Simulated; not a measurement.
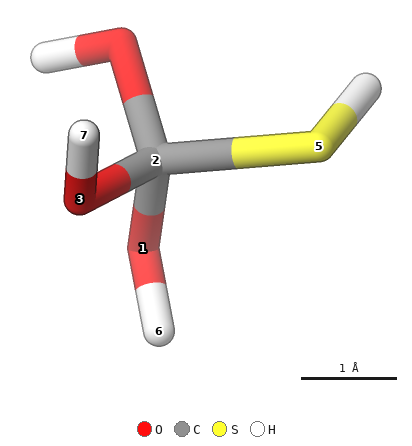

**Figure 1.** The structure as given in the input (stick view, seen at a tilt; atoms are numbered from 1 in the order of the input).

Run report: CH$_{4}$O$_{3}$S, single-point calculation

System: CH$_{4}$O$_{3}$S.
Method: RKS B3LYP-d3bjatm/def2-mTZVP.

The geometry comes from this level: PBE0-D4/def2-TZVP. Figures and captions count atoms from 1; the log counts them from 0 in places.

The program's output:
```
Functional definition: B3LYP
  name "B3LYP"
  cite "Stephens, Devlin, Chabalowski & Frisch, J. Phys. Chem. 98, 11623 (1994) doi:10.1021/j100096a001"
  cite "Becke, Phys. Rev. A 38, 3098 (1988) doi:10.1103/PhysRevA.38.3098"
  cite "Lee, Yang & Parr, Phys. Rev. B 37, 785 (1988) doi:10.1103/PhysRevB.37.785"
  cite "Vosko, Wilk & Nusair, Can. J. Phys. 58, 1200 (1980) doi:10.1139/p80-159"
  parameter a0 = 0.2
  parameter ax = 0.72
  parameter ac = 0.81
  exchange = (1 - a0 - ax)*slater_x + ax*b88_x + a0*exact_x
  correlation = (1 - ac)*vwn_rpa_c + ac*lyp_c
1045 factors; their error is unknown
mean field evaluation 1: about -18072.9862 eV, gradient 7.6e1 eV
mean field evaluation 2: about -18060.4845 eV, gradient 1.1e2 eV
mean field evaluation 4: about -18081.6788 eV, gradient 4.0e0 eV
mean field evaluation 8: about -18081.7087 eV, gradient 5.3e-2 eV
mean field evaluation 16: about -18081.7562 eV, gradient 8.8e-5 eV
mean field -18081.75619747 eV, -664.4922840025 hartree, gradient 1.8e-5 eV, S^2 0.000000; 0 other end points of the search recorded, 0 dependent functions left out
the calculation of the forces begins
reference -18081.75641959 eV, -664.4922921651 hartree; 25, 25 occupied and 100, 100 virtual orbitals, 1045 factors
Total energy: -18082.06523285 eV, -664.5036408431 hartree
Atom 0 at    -0.790963    -0.352193    -1.090619 Å, force    -0.427014    -0.041746    -0.172706 eV/Å
Atom 1 at     0.018659    -0.095946    -0.009825 Å, force     0.027689     0.031587     0.011493 eV/Å
Atom 2 at     0.979288    -1.102059     0.035900 Å, force     0.177532    -0.380513    -0.187022 eV/Å
Atom 3 at    -0.774595    -0.051975     1.110949 Å, force    -0.128093     0.187612     0.394215 eV/Å
Atom 4 at     0.927900     1.502868    -0.126071 Å, force     0.466571     0.319399    -0.092335 eV/Å
Atom 5 at    -0.229984    -0.473691    -1.863786 Å, force     0.133879    -0.051235    -0.282176 eV/Å
Atom 6 at     1.516289    -0.958846     0.822830 Å, force     0.193892    -0.016814     0.245625 eV/Å
Atom 7 at    -1.402074    -0.782556     1.031028 Å, force    -0.221070    -0.217580     0.040471 eV/Å
Atom 8 at    -0.156120     2.268099     0.072394 Å, force    -0.223385     0.169290     0.042435 eV/Å
Dipole moment:    -0.034283    -0.124660    -0.004099 e Å
```

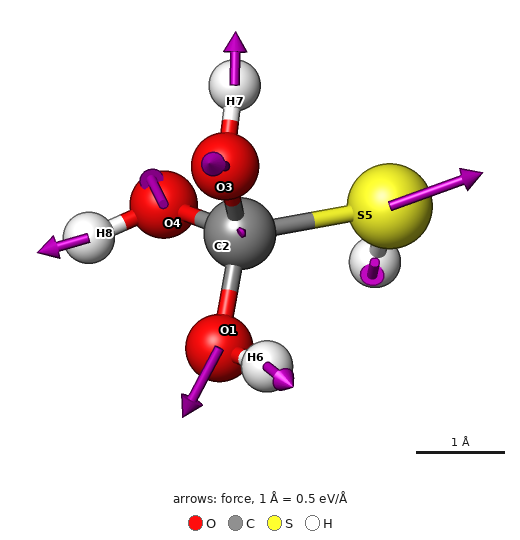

**Figure 2.** Forces on the atoms as pink arrows (ball-and-stick view, seen at a tilt; atoms are numbered from 1 in the order of the input). The largest act on S5 (0.57 eV/Å); O1, O3 (0.46 eV/Å); O4 (0.45 eV/Å); H6 (0.32 eV/Å), among others. The geometry is not a stationary point of this energy.

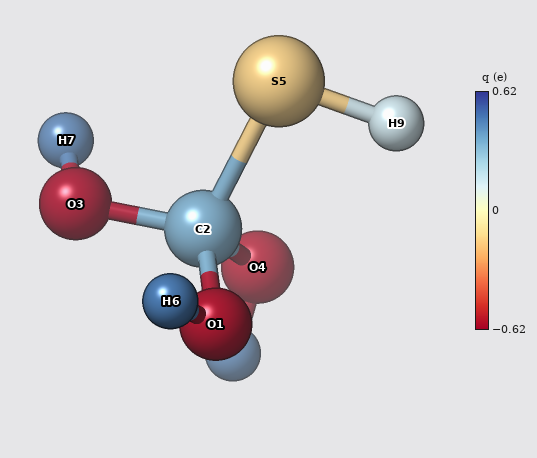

**Figure 3.** Mulliken charges, as the colour of each atom (ball-and-stick view, seen at a tilt; atoms are numbered from 1 in the order of the input; Mulliken charges depend strongly on the basis). By element: O −0.59 to −0.58, C +0.36, S −0.15 and H +0.15 to +0.47 e.

This output came from the following input.

Input:
```yaml
crystal:
  periodic: [false, false, false]
  atoms:
    - {symbol: O, position_ang: [-0.790963, -0.352193, -1.090619]}
    - {symbol: C, position_ang: [0.018659, -0.095946, -0.009825]}
    - {symbol: O, position_ang: [0.979288, -1.102059, 0.035900]}
    - {symbol: O, position_ang: [-0.774595, -0.051975, 1.110949]}
    - {symbol: S, position_ang: [0.927900, 1.502868, -0.126071]}
    - {symbol: H, position_ang: [-0.229984, -0.473691, -1.863786]}
    - {symbol: H, position_ang: [1.516289, -0.958846, 0.822830]}
    - {symbol: H, position_ang: [-1.402074, -0.782556, 1.031028]}
    - {symbol: H, position_ang: [-0.156120, 2.268099, 0.072394]}
basis:
  gaussian: {orbitals: def2-mTZVP}
hamiltonian: {xc: {name: B3LYP}, dispersion: d3bjatm}
output: {forces: true}
```

Launch command:
```bash
dft run in.yaml --threads 4 --pin off --events-out ev --progress --plain --max-ram 10444MiB
```

Summary:

- outcome: converged
- total energy: −18082.0652 eV
- mean-field energy: −18081.7564 eV
- dispersion energy: −0.3088 eV
- SCF solution under orbital rotations: stable
- largest force (length of the vector): 0.573 eV/Å
- dipole moment: 0.62 D
- hardware: 4 threads of Arm Neoverse V1, 23 GiB of memory available, shared host
- wall time: 1.6 s (CPU time 5.8 s)
- peak memory: 0.25 GiB
